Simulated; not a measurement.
# ZnSe: a changed input and its effect

System: ZnSe (P4/nmm, 4 atoms in the cell).
Method of the first run: DFT LDA, scalar-relativistic, plane waves, PAW, PAW set soft_1, no spin polarisation.

The structure derives from a Materials Project entry. Text and figures count atoms from 1; the logs count them from 0 in places.

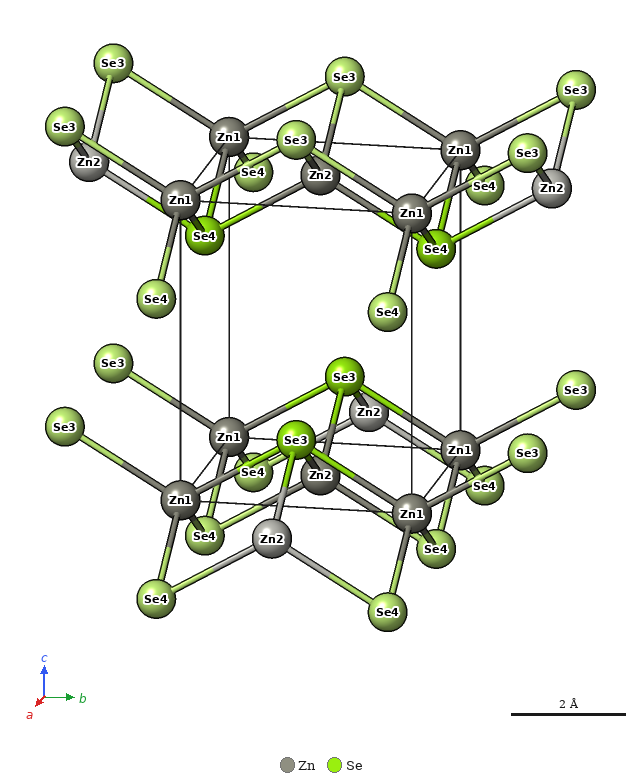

Fig. 1: The input geometry (ball-and-stick view of the cell of the calculation, seen at an oblique angle; neighbours outside the cell are drawn fainter; atoms are numbered from 1 in the order of the input).

**Input, the first run**
```yaml
crystal:
  lattice:
    - [4.1602437502, 0.0, 0.0]
    - [0.0, 4.1602437502, 0.0]
    - [0.0, 0.0, 5.4907581597]
  atoms:
    - { symbol: Zn, position: [0.0, 0.0, 0.0] }
    - { symbol: Zn, position: [0.5, 0.5, 0.0] }
    - { symbol: Se, position: [0.0, 0.5, 0.223195275] }
    - { symbol: Se, position: [0.5, 0.0, 0.776804725] }
basis:
  ecutwfc: 520.0
kpoints:
  mp_grid: { grid: [8, 8, 6] }
hamiltonian:
  xc: lda
  pseudopotentials: { kind: paw, paw: { folder: soft_1 } }
scf:
  occupations: { method: gaussian, width: 0.05 }
output:
  forces: true
  stress: true
  eigenvalues: true
```

Launched with:
```bash
dft run input.yaml --threads 1 --pin off --max-ram 2048MiB --backend cpu --events-out ev --progress --plain --runs-dir out
```

Hardware: 1 thread of Arm Neoverse N1, 98 GiB of memory available, shared host.

**Output, shortened to warnings, some set-up lines, iterations and results (the first run)**
```
Warning: [file] the record states the generating functional pbe (its physics header spells it `PBE`), which answers neither for hamiltonian.xc's functional nor for the lda family's — results may be inconsistent (PPs are generated against a specific XC)
Warning: [file] the record states the generating functional pbe (its physics header spells it `PBE`), which answers neither for hamiltonian.xc's functional nor for the lda family's — results may be inconsistent (PPs are generated against a specific XC)
Basis set: ecut = 520 eV, 2557 PW (Γ)
Symmetry: 16 space group operations
k-points: 60 of 384
Initial density: superposition of atomic densities (chi_scale 0.1, normalization cell, long waves kept (reshape's long-wave potential 0.08 eV rms))
[...]
SCF iter   1: F=—  HF=-17261.487627 eV  |F-HF|=—  |Δ(HF+E_count)|=         —  Δρ=5.82e-2  dr2=2.64e0  ethr=3.10e-3  ⟨swp⟩=6.6  Hψ=9204  notcnv=0
SCF iter   2: F=—  HF=-17260.780920 eV  |F-HF|=—  |Δ(HF+E_count)|=   7.07e-1  Δρ=1.59e-2  dr2=2.69e-1  ethr=3.10e-3  ⟨swp⟩=2.4  Hψ=3769  notcnv=0  defer=108
SCF iter   3: F=—  HF=-17260.653084 eV  |F-HF|=—  |Δ(HF+E_count)|=   1.28e-1  Δρ=1.11e-2  dr2=1.14e-1  ethr=4.81e-4  ⟨swp⟩=2.0  Hψ=3621  notcnv=0  defer=58
SCF iter   4: F=—  HF=-17260.627561 eV  |F-HF|=—  |Δ(HF+E_count)|=   2.55e-2  Δρ=4.69e-3  dr2=1.37e-2  ethr=2.04e-4  ⟨swp⟩=2.8  Hψ=3271  notcnv=0  defer=60
SCF iter   5: F=—  HF=-17260.629928 eV  |F-HF|=—  |Δ(HF+E_count)|=   2.37e-3  Δρ=9.21e-4  dr2=7.85e-4  ethr=2.44e-5  ⟨swp⟩=2.0  Hψ=3560  notcnv=0
SCF iter   6: F=—  HF=-17260.629398 eV  |F-HF|=—  |Δ(HF+E_count)|=   5.31e-4  Δρ=5.71e-4  dr2=2.08e-4  ethr=1.40e-6  ⟨swp⟩=2.0  Hψ=3600  notcnv=0
SCF iter   7: F=—  HF=-17260.629479 eV  |F-HF|=—  |Δ(HF+E_count)|=   8.18e-5  Δρ=1.57e-4  dr2=3.18e-5  ethr=3.72e-7  ⟨swp⟩=3.0  Hψ=3772  notcnv=0
SCF iter   8: F=—  HF=-17260.629494 eV  |F-HF|=—  |Δ(HF+E_count)|=   1.41e-5  Δρ=3.27e-5  dr2=7.85e-7  ethr=5.68e-8  ⟨swp⟩=2.8  Hψ=3292  notcnv=0
SCF iter   9: F=-17260.629494 eV  HF=-17260.629495 eV  |F-HF|=1.06e-8  |Δ(HF+E_count)|=   9.58e-7  Δρ=8.72e-6  dr2=4.67e-8  ethr=1.79e-10  ⟨swp⟩=6.8  Hψ=9645  notcnv=0
SCF 1 converged in 9 iterations: F = -17260.629494 eV  dr2 = 4.67e-8
SCF converged after 9 iterations
Free energy (F): -17260.629494 eV
Harris-Foulkes:  -17260.629495 eV  (|F-HF|=1.06e-8)
Internal energy: -17260.629494 eV  (E = F + TS)
E sigma→0 (E₀):  -17260.629494 eV
Fermi energy:    6.215195 eV
--- Per-component energies (eV) ---
  E_band       = -839.844998
  E_kinetic    = 522.245919
  E_local      = -10823.340024  (includes V_loc(G=0)·N_el)
  E_nonlocal   = 946.445139
  E_hartree    = 5018.656812
  E_xc         = -326.409099
  E_vxc        = -286.178113  (∫ρ·V_xc dr)
  E_paw        = -7743.716898  (= ΣΔE_a)
  E_vpaw       = -1236.342494  (= ΣTr[D̂ρ^β])
  E_aug_tail   = 0.000174  (compensation charges beyond the density's cutoff)
  E_ewald      = -4862.060524
  E_core_change = 7.549007  (= ΣΔE_core)
  E_smearing   = -0.000000  (= −TS)
  E_closure    = -0.000000  (closes the sum)
  Σ components = -17260.629494   (vs F -17260.629494, Δ=0.00e0)
--- Forces (eV/Å), atoms counted from 1 ---
  atom   1  Zn     0.00000000     0.00000000     0.00000000
  atom   2  Zn     0.00000000     0.00000000    -0.00000000
  atom   3  Se     0.00000000     0.00000000     1.46845070
  atom   4  Se     0.00000000     0.00000000    -1.46845070
  max |Σ_I F_I| component: 2.22e-16 eV/Å
--- Stress (GPa, compression-positive) ---
        2.264398       0.000000       0.000000
        0.000000       2.264398       0.000000
        0.000000       0.000000       4.696983
  P = ⅓ Tr σ = 3.0753 GPa (30.753 kbar)
```

For the second run the input was changed thus:
```diff
-    - { symbol: Se, position: [0.0, 0.5, 0.223195275] }
-    - { symbol: Se, position: [0.5, 0.0, 0.776804725] }
+    - { symbol: Se, position: [0.0, 0.5, 0.2514479384] }
+    - { symbol: Se, position: [0.5, 0.0, 0.7485520616] }
```

Predict how the results change.

With the same functional and potentials, the second run lies 62.5 meV per atom lower. The gap on the mesh goes from 0.72 to 1.04 eV. The pressure goes from 3.08 to −2.67 GPa. The largest force goes from 1.468 to 0.141 eV/Å. The number of SCF iterations is the same.

**Output, shortened to warnings, some set-up lines, iterations and results (the second run)**
```
Warning: [file] the record states the generating functional pbe (its physics header spells it `PBE`), which answers neither for hamiltonian.xc's functional nor for the lda family's — results may be inconsistent (PPs are generated against a specific XC)
Warning: [file] the record states the generating functional pbe (its physics header spells it `PBE`), which answers neither for hamiltonian.xc's functional nor for the lda family's — results may be inconsistent (PPs are generated against a specific XC)
Basis set: ecut = 520 eV, 2557 PW (Γ)
Symmetry: 16 space group operations
k-points: 60 of 384
Initial density: superposition of atomic densities (chi_scale 0.1, normalization cell, long waves kept (reshape's long-wave potential 0.09 eV rms))
[...]
SCF iter   1: F=—  HF=-17261.918064 eV  |F-HF|=—  |Δ(HF+E_count)|=         —  Δρ=6.06e-2  dr2=3.35e0  ethr=3.10e-3  ⟨swp⟩=6.5  Hψ=9055  notcnv=0
SCF iter   2: F=—  HF=-17261.047435 eV  |F-HF|=—  |Δ(HF+E_count)|=   8.71e-1  Δρ=1.58e-2  dr2=3.12e-1  ethr=3.10e-3  ⟨swp⟩=2.9  Hψ=3845  notcnv=0  defer=106
SCF iter   3: F=—  HF=-17260.902976 eV  |F-HF|=—  |Δ(HF+E_count)|=   1.44e-1  Δρ=1.13e-2  dr2=1.20e-1  ethr=5.57e-4  ⟨swp⟩=2.0  Hψ=3563  notcnv=0  defer=56
SCF iter   4: F=—  HF=-17260.876602 eV  |F-HF|=—  |Δ(HF+E_count)|=   2.64e-2  Δρ=4.90e-3  dr2=1.51e-2  ethr=2.14e-4  ⟨swp⟩=2.7  Hψ=3299  notcnv=0  defer=60
SCF iter   5: F=—  HF=-17260.879888 eV  |F-HF|=—  |Δ(HF+E_count)|=   3.29e-3  Δρ=9.64e-4  dr2=8.06e-4  ethr=2.70e-5  ⟨swp⟩=2.0  Hψ=3504  notcnv=0
SCF iter   6: F=—  HF=-17260.879406 eV  |F-HF|=—  |Δ(HF+E_count)|=   4.83e-4  Δρ=5.34e-4  dr2=1.84e-4  ethr=1.44e-6  ⟨swp⟩=2.0  Hψ=3600  notcnv=0
SCF iter   7: F=—  HF=-17260.879473 eV  |F-HF|=—  |Δ(HF+E_count)|=   6.69e-5  Δρ=2.03e-4  dr2=4.12e-5  ethr=3.29e-7  ⟨swp⟩=2.0  Hψ=3596  notcnv=0
SCF iter   8: F=—  HF=-17260.879488 eV  |F-HF|=—  |Δ(HF+E_count)|=   1.53e-5  Δρ=3.72e-5  dr2=1.09e-6  ethr=7.36e-8  ⟨swp⟩=3.0  Hψ=3000  notcnv=0
SCF iter   9: F=-17260.879489 eV  HF=-17260.879489 eV  |F-HF|=2.58e-8  |Δ(HF+E_count)|=   1.02e-6  Δρ=1.06e-5  dr2=6.12e-8  ethr=1.79e-10  ⟨swp⟩=3.1  Hψ=8614  notcnv=0
SCF 1 converged in 9 iterations: F = -17260.879489 eV  dr2 = 6.12e-8
SCF converged after 9 iterations
Free energy (F): -17260.879489 eV
Harris-Foulkes:  -17260.879489 eV  (|F-HF|=2.58e-8)
Internal energy: -17260.879489 eV  (E = F + TS)
E sigma→0 (E₀):  -17260.879489 eV
Fermi energy:    6.366518 eV
--- Per-component energies (eV) ---
  E_band       = -834.031469
  E_kinetic    = 517.009569
  E_local      = -10356.007719  (includes V_loc(G=0)·N_el)
  E_nonlocal   = 946.616137
  E_hartree    = 4789.218296
  E_xc         = -324.203212
  E_vxc        = -283.356894  (∫ρ·V_xc dr)
  E_paw        = -7743.834501  (= ΣΔE_a)
  E_vpaw       = -1236.742767  (= ΣTr[D̂ρ^β])
  E_aug_tail   = 0.000173  (compensation charges beyond the density's cutoff)
  E_ewald      = -5097.227239
  E_core_change = 7.549007  (= ΣΔE_core)
  E_smearing   = -0.000000  (= −TS)
  E_closure    = -0.000000  (closes the sum)
  Σ components = -17260.879489   (vs F -17260.879489, Δ=0.00e0)
--- Forces (eV/Å), atoms counted from 1 ---
  atom   1  Zn     0.00000000     0.00000000     0.00000000
  atom   2  Zn     0.00000000     0.00000000     0.00000000
  atom   3  Se    -0.00000000     0.00000000     0.14073149
  atom   4  Se     0.00000000     0.00000000    -0.14073149
  max |Σ_I F_I| component: 8.33e-17 eV/Å
--- Stress (GPa, compression-positive) ---
       -3.650161       0.000000       0.000000
        0.000000      -3.650161       0.000000
        0.000000       0.000000      -0.706462
  P = ⅓ Tr σ = -2.6689 GPa (-26.689 kbar)
```

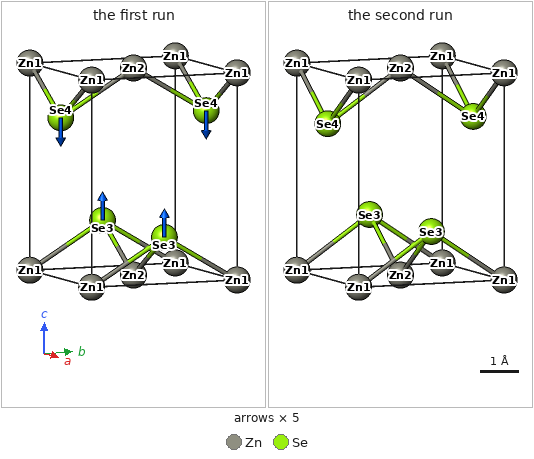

Fig. 2: The two input geometries at one scale (ball-and-stick view of the cell of the calculation, seen slightly off an axis). The blue arrows on the first give the shifts of the atoms relative to the cell, magnified 5 times. The largest moves, 0.16 Å, are those of Se3 and Se4. Zn stays in place. The cell doesn't change. Among the contacts that change: Zn1–Se3 2.414 → 2.497 Å.

**The two runs side by side**

| quantity | the first run | the second run |
| --- | --- | --- |
| outcome | converged | converged |
| free energy per atom (eV) | −4315.1574 | −4315.2199 |
| gap on the mesh (eV) | 0.72 | 1.04 |
| pressure (GPa) | 3.08 | −2.67 |
| largest force (eV/Å) | 1.468 | 0.141 |
| SCF iterations | 9 | 9 |
| irreducible k-points | 60 | 60 |
| plane waves at Γ | 2557 | 2557 |
| wall time (shared host) | 35 s | 33 s |

For both runs: Warnings: the PAW datasets were made with another functional.
